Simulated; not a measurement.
**HClO (triplet): trial inputs and their diagnosis at distance Cl1–H2 along a hydrogen transfer = 1.189 Å**

1 input is run for HClO (triplet) as typed; the log has to tell whether the result can be used and what must change.

The runs use an electronic-structure code, Gaussian basis; the settings change from run to run.

## 1. What is computed

The geometry derives from fragments relaxed apart (PBE0/def2-TZVP) and kept rigid, so it is no stationary point. A hydrogen atom is moved between rigid fragments.

3 atoms, charge 0, spin multiplicity 3.

Atoms are counted from 1 here; the program's logs count them from 0.

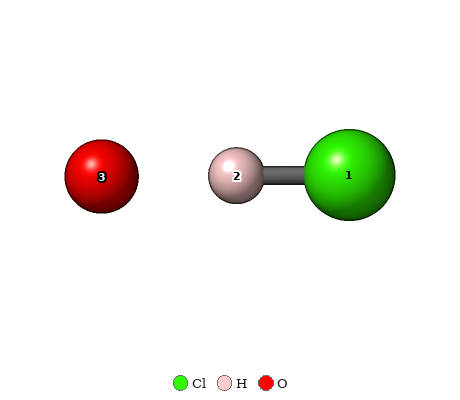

The structure; chlorine green, hydrogen pink, oxygen red; atoms are numbered from 1 in the order of the file.

## 2. Attempt 1

The input, in.yaml:

```yaml
crystal:
  periodic: [false, false, false]
  atoms:
    - {symbol: Cl, position_ang: [0.000000, 0.000000, -1.266333]}
    - {symbol: H, position_ang: [0.000000, 0.000000, -0.077333]}
    - {symbol: O, position_ang: [0.000000, 0.000000, 1.343667]}
basis:
  gaussian: {orbitals: cc-pVDZ}
magnetization: {spin_polarized: false, initial_magnetization: 2}
correlation: {method: ccsd_t, frozen_orbitals: {Cl: 20}}
```

Run with:

```
$ dft run in.yaml --threads 1 --pin off --events-out ev --progress --plain --max-ram 2393MiB
```

Output:

```text
Functional definition: HF
  name "HF"
  cite "Fock, Z. Phys. 61, 126 (1930) doi:10.1007/BF01340294"
  parent pbe
  exchange = exact_x
  correlation = 0
Error: "frozen_orbitals" has no count for H
```

It took 0.03 s on 1 thread of Arm Neoverse V1, shared host.

Diagnosis: The run was refused. The frozen-orbital counts are incomplete or too large. Fix: leave frozen_orbitals out, or give each element a count that its core has.

## 3. How the runs ended

| attempt | level | ended | cause | time |
| --- | --- | --- | --- | --- |
| 1 | CCSD(T) on ROHF/cc-pVDZ | refused | the frozen-orbital counts are incomplete or too large | 0.03 s |

1 refused.
